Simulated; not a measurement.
# Single-point calculation of Al$_{2}$O$_{3}$

System: Al$_{2}$O$_{3}$ (10 atoms in the cell).
Method: DFT PBE, scalar-relativistic, plane waves, PAW, PAW set soft_1, no spin polarisation.

The structure derives from an entry of the Crystallography Open Database. Figures and captions count atoms from 1; the log counts them from 0 in places.

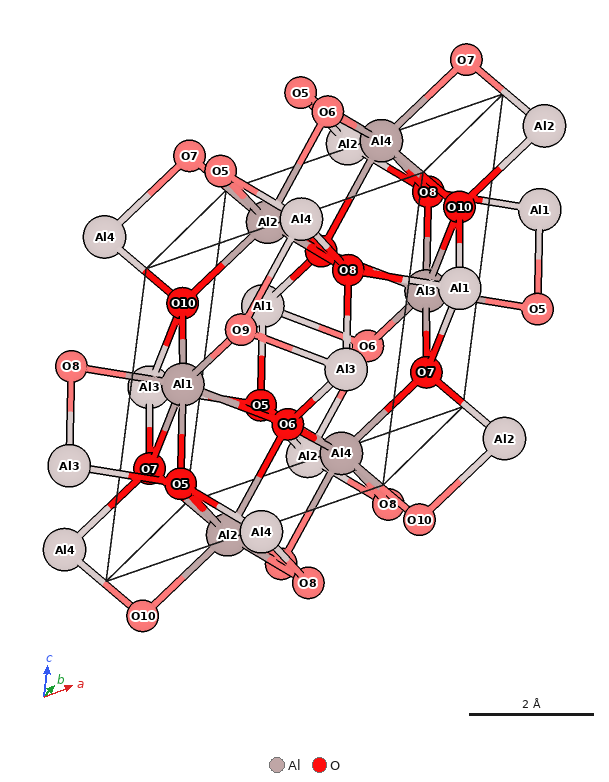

Figure 1. The structure (ball-and-stick view of the reduced cell, seen slightly off an axis; neighbours outside the cell are drawn fainter; atoms are numbered from 1 in the order of the input).

The input:
```yaml
crystal:
  lattice:
    - [2.4040892946, 1.3880016014, 4.3737619151]
    - [-2.4040892946, 1.3880016014, 4.3737619151]
    - [0.0, -2.7760032028, 4.3737619151]
  atoms:
    - { symbol: Al, position: [0.8506201625, 0.8495240808, 0.844400475] }
    - { symbol: Al, position: [0.650496046, 0.6493633132, 0.6555959226] }
    - { symbol: Al, position: [0.1493798375, 0.1504759192, 0.155599525] }
    - { symbol: Al, position: [0.349503954, 0.3506366868, 0.3444040774] }
    - { symbol: O, position: [0.0576808187, 0.4422169181, 0.7500376161] }
    - { symbol: O, position: [0.7383447901, 0.0735750449, 0.4581108466] }
    - { symbol: O, position: [0.4264760862, 0.7616175938, 0.0419402854] }
    - { symbol: O, position: [0.9423191813, 0.5577830819, 0.2499623839] }
    - { symbol: O, position: [0.2616552099, 0.9264249551, 0.5418891534] }
    - { symbol: O, position: [0.5735239138, 0.2383824062, 0.9580597146] }
basis:
  ecutwfc: 520.0
kpoints:
  mp_grid: { grid: [6, 6, 6] }
hamiltonian:
  xc: pbe
  pseudopotentials: { kind: paw, paw: { folder: soft_1 } }
scf:
  occupations: { method: gaussian, width: 0.05 }
output:
  forces: true
  stress: true
  eigenvalues: true
  write_density: true
  write_potential: true
  elf: true
  volumetric_format: npy
```

Run on 4 threads of Arm Neoverse N1, 98 GiB of memory available, shared host.

Command:
```bash
dft run input.yaml --threads 4 --pin off --max-ram 8192MiB --backend cpu --events-out ev --progress --plain --runs-dir out
```

Log:
```
Engine: dft, aarch64-unknown-linux-gnu
Pseudopotentials: kind: paw
Pseudopotential: Al, paw, valence charge 3, recommended cutoff 420 eV (normal), [file]
Pseudopotential: O, paw, valence charge 6, recommended cutoff 420 eV (normal), [file]
Functional definition: PBE
  parameter kappa = 0.804
  parameter beta = 0.06672455060314922
  exchange = pbe_x(kappa = kappa, mu = beta*pi^2/3)
  correlation = pbe_c(beta = beta)
Crystal: 10 atoms, lattice volume = 87.568 Å³
Basis set: ecut = 520 eV, 2327 PW (Γ), exchange–correlation on 80×80×80 points (8 copies of the dense FFT grid, shifted against one another)
Bands: 34, of which v1, the nominal top of the filled ones, is band 24 counted from 1 (23 counted from 0)
Symmetry: 2 space group operations
Space group: P-1 (ITA 2), of the structure as read, at distance tolerance 4.4e-5 Å
k-points: 112 of 216
Non-local potential: Al, projectors of the file, l = 0: 2, l = 1: 2, l = 2: 1
Non-local potential: O, projectors of the file, l = 0: 2, l = 1: 2, l = 2: 1
PAW form: soft (Blöchl's): semilocal exchange-correlation on the pseudo side does not see the compensation charge
PAW one-centre angular grid: Al, 110 points (default); XC on 64 Gauss nodes
PAW one-centre angular grid: O, 110 points (default); XC on 64 Gauss nodes
Initial density: superposition of atomic densities (chi_scale 0.1, normalization cell, long waves kept (reshape's long-wave potential 0.00 eV rms))
Initial wavefunctions: pseudopotential atomic-orbital guess
Functional: x = pbe(κ = 0.804, μ = 0.2195149727645171), c = pbe(β = 0.06672455060314922)
SCF iter   1: F=—  HF=-5572.873341 eV  |F-HF|=—  |Δ(HF+E_count)|=         —  Δρ=1.27e-1  dr2=1.33e1  ethr=3.10e-3  ⟨swp⟩=7.2  Hψ=18993  notcnv=0  defer=30
preconditioner: auto → Resta (q_TF=auto, 2.468 Å⁻¹)  ε∞=3.3  [insulator: Δε(μ)=6.696 eV  Ē_g=18.129 eV  σ=0.050 eV  W_gap=1.00  n_scr=20 (ndim 8)  ℏωp=27.5 eV  f_vac=0.000  D(μ)=0.00/eV (n_scr^D=0)  ε∞_Penn≈3.3]
SCF iter   2: F=—  HF=-5569.457453 eV  |F-HF|=—  |Δ(HF+E_count)|=    3.42e0  Δρ=4.25e-2  dr2=7.76e-1  ethr=3.10e-3  ⟨swp⟩=3.0  Hψ=8589  notcnv=0  defer=451
SCF iter   3: F=—  HF=-5569.364497 eV  |F-HF|=—  |Δ(HF+E_count)|=   9.30e-2  Δρ=2.17e-2  dr2=2.40e-1  ethr=1.62e-3  ⟨swp⟩=2.0  Hψ=4016  notcnv=0  defer=451
SCF iter   4: F=—  HF=-5569.361024 eV  |F-HF|=—  |Δ(HF+E_count)|=   3.47e-3  Δρ=1.48e-3  dr2=9.58e-4  ethr=5.00e-4  ⟨swp⟩=3.0  Hψ=6645  notcnv=0  defer=451
SCF iter   5: F=—  HF=-5569.362534 eV  |F-HF|=—  |Δ(HF+E_count)|=   1.51e-3  Δρ=1.99e-4  dr2=4.29e-5  ethr=2.00e-6  ⟨swp⟩=2.1  Hψ=5874  notcnv=0  defer=451
SCF iter   6: F=—  HF=-5569.362585 eV  |F-HF|=—  |Δ(HF+E_count)|=   5.19e-5  Δρ=8.06e-5  dr2=5.05e-6  ethr=8.95e-8  ⟨swp⟩=2.0  Hψ=6304  notcnv=0  defer=451
SCF iter   7: F=—  HF=-5569.362589 eV  |F-HF|=—  |Δ(HF+E_count)|=   3.35e-6  Δρ=8.44e-5  dr2=4.28e-6  ethr=1.05e-8  ⟨swp⟩=2.0  Hψ=6028  notcnv=0  defer=451
SCF iter   8: F=-5569.362588 eV  HF=-5569.362588 eV  |F-HF|=1.62e-8  |Δ(HF+E_count)|=   1.00e-6  Δρ=8.62e-6  dr2=3.83e-8  ethr=2.08e-10  ⟨swp⟩=15.5  Hψ=31307  notcnv=0
SCF 1 converged in 8 iterations: F = -5569.362588 eV  dr2 = 3.83e-8
  greatest PAW one-centre occupation: 0.857 electrons in one spin orbital (limit 2), on the O atom at site 9 (counted from 0), in its partial waves of l = 0
SCF converged after 8 iterations
Free energy (F): -5569.362588 eV
Harris-Foulkes:  -5569.362588 eV  (|F-HF|=1.62e-8)
Internal energy: -5569.362588 eV  (E = F + TS)
E sigma→0 (E₀):  -5569.362588 eV
Fermi energy:    10.317871 eV
--- Per-component energies (eV) ---
  E_band       = 49.921901
  E_kinetic    = 1136.250713
  E_local      = -1993.933701  (includes V_loc(G=0)·N_el)
  E_nonlocal   = 350.740638
  E_hartree    = 757.152400
  E_xc         = -590.849310
  E_vxc        = -679.282012  (∫ρ·V_xc dr)
  E_paw        = -2857.262986  (= ΣΔE_a)
  E_vpaw       = -278.158591  (= ΣTr[D̂ρ^β])
  E_aug_tail   = 0.001300  (compensation charges beyond the density's cutoff)
  E_ewald      = -2371.461641
  E_smearing   = -0.000000  (= −TS)
  E_closure    = -0.000000  (closes the sum)
  Σ components = -5569.362588   (vs F -5569.362588, Δ=0.00e0)
--- Forces (eV/Å), atoms counted from 1 ---
  atom   1  Al    -0.00087607    -0.26259222     0.96732264
  atom   2  Al    -0.00264753     0.26155287    -0.96734558
  atom   3  Al     0.00087607     0.26259222    -0.96732264
  atom   4  Al     0.00264753    -0.26155287     0.96734558
  atom   5  O     -0.13693631     0.00189701     0.00267496
  atom   6  O      0.43120806     0.34873226    -0.73628046
  atom   7  O      0.43034773    -0.34652135     0.73364162
  atom   8  O      0.13693631    -0.00189701    -0.00267496
  atom   9  O     -0.43120806    -0.34873226     0.73628046
  atom  10  O     -0.43034773     0.34652135    -0.73364162
  max |Σ_I F_I| component: 1.11e-16 eV/Å
--- Stress (GPa, compression-positive) ---
       -3.679953       0.004268       0.002733
        0.004268       1.926760       0.235811
        0.002733       0.235806       3.439729
  P = ⅓ Tr σ = 0.5622 GPa (5.622 kbar)
--- Band table (eV; the first three rows and the last of 112) ---
  k-point 0: bands = ["-11.7085", "-9.4892", "-9.2718", "-9.1765", "-8.9287", "-8.9222", "0.5656", "1.4566", "1.9132", "1.9323", "2.9455", "3.0062", "3.3000", "4.1896", "4.4979", "5.8023", "5.8641", "5.9727", "6.2503", "6.6882", "7.0510", "7.1539", "7.1838", "7.4760", "13.1597", "16.1957", "17.6923", "18.1239", "18.7195", "19.1205", "19.4785", "19.5761", "19.8967", "20.3860"]
  k-point 1: bands = ["-11.5712", "-9.5731", "-9.2944", "-9.2413", "-8.9962", "-8.9287", "0.6967", "1.2726", "1.7426", "2.4957", "2.5160", "3.0233", "4.0539", "4.6219", "4.7353", "5.4590", "5.7490", "5.9910", "6.0011", "6.5986", "6.6002", "6.9596", "7.1789", "7.3802", "13.7888", "16.7058", "17.2944", "17.9285", "18.6394", "18.9181", "19.4250", "19.6028", "20.1476", "20.1742"]
  k-point 2: bands = ["-11.1813", "-9.9991", "-9.3129", "-9.2065", "-9.1404", "-8.9798", "0.9024", "1.3702", "1.5100", "2.3572", "3.2688", "3.5524", "4.2897", "4.9187", "5.0851", "5.3588", "5.4533", "5.5900", "5.8481", "5.9870", "6.4873", "6.7152", "7.1104", "7.2175", "15.0952", "16.8757", "17.2901", "17.4559", "18.1177", "18.9274", "19.1724", "19.4976", "19.8978", "20.3594"]
  k-point 111: bands = ["-10.7597", "-10.7597", "-9.1313", "-9.1312", "-9.0442", "-9.0441", "1.7908", "1.7908", "2.8565", "2.8567", "3.1034", "3.1040", "3.3487", "3.3490", "5.1195", "5.1197", "5.2732", "5.2734", "5.5139", "5.5139", "6.8951", "6.8951", "7.0390", "7.0391", "15.6521", "15.6521", "18.2600", "18.2606", "19.1504", "19.1522", "19.7140", "19.7144", "19.9707", "19.9709"]
```

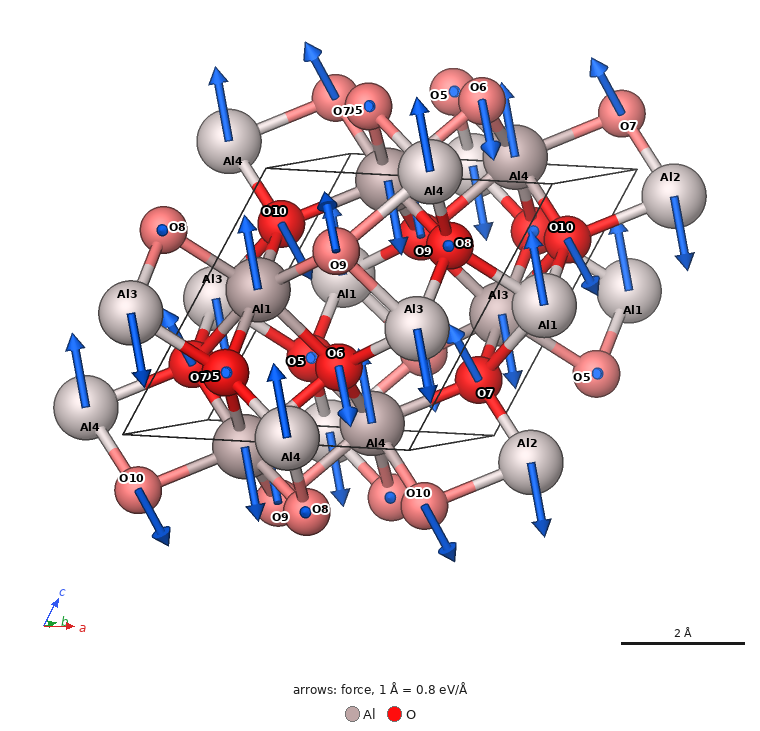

Figure 2. Forces on the atoms as blue arrows (ball-and-stick view of the reduced cell, seen at an oblique angle; neighbours outside the cell are drawn fainter; atoms are numbered from 1 in the order of the input). The largest act on all 4 Al atoms (1.00 eV/Å); O6, O7, O9, O10 (0.92 eV/Å). The geometry is not a stationary point of this energy.

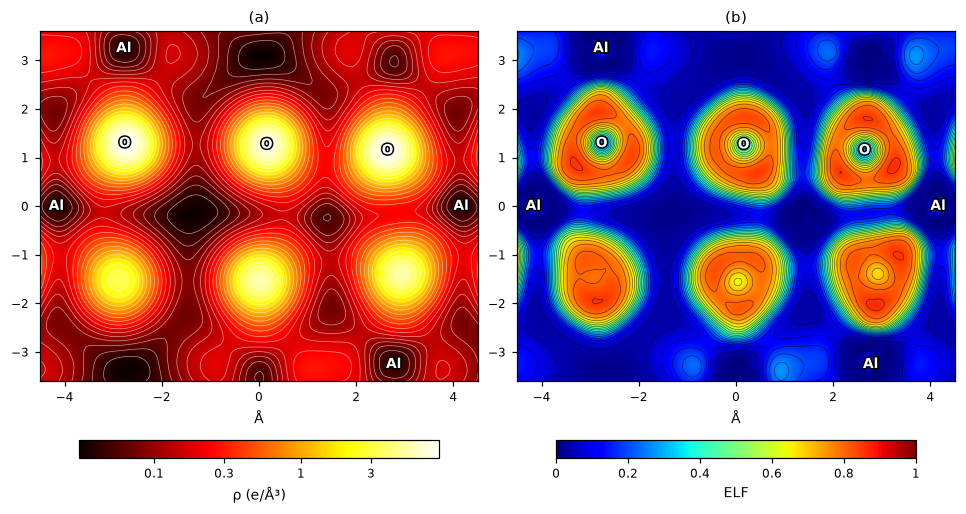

Figure 3. (a) valence pseudo-density; (b) electron localisation function on the (011) plane of the conventional cell. Al–O (1.90 Å): the density is about 0.59 e/Å³ at the midpoint; the ELF is about 0.80 at the midpoint. Al–O (1.96 Å): ρ is about 0.53 e/Å³ halfway; the ELF is about 0.75 at the midpoint. Away from the nuclei the density in this plane falls to 0.03 e/Å³ at its lowest. The fields are those of the smooth PAW valence density.

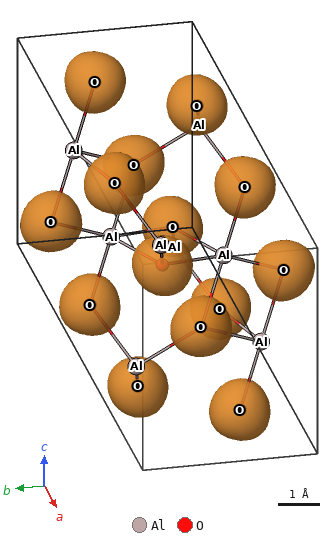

Figure 4. Isosurface of the valence pseudo-density at 1 e/Å³ (orange), seen at an oblique angle. Sticks mark near contacts. The outline is the cell set on symmetry axes. At this value the density breaks into separate islands; it holds about 60 % of the electrons treated as valence. It is pinched off along the Al–O (1.89 Å), Al–O (1.96 Å) and Al–O (2.03 Å) contacts. On the grid the lowest density along these lines, outside the cores, is 0.48 e/Å³ (Al–O, 1.89 Å), 0.42 e/Å³ (Al–O, 1.96 Å) and 0.37 e/Å³ (Al–O, 2.03 Å).

Results in brief:

| quantity | value |
| --- | --- |
| outcome | converged |
| space group (tolerance 0.01 Å) | C2/c (15) |
| electrons treated | 48 |
| free energy | −5569.3626 eV |
| Fermi energy | 10.318 eV |
| gap on the k-point mesh | 5.68 eV |
| pressure | 0.56 GPa |
| largest force (length of the vector) | 1.002 eV/Å |
| wall time | 19 s (CPU time 72 s) |
| peak memory | 0.63 GiB |
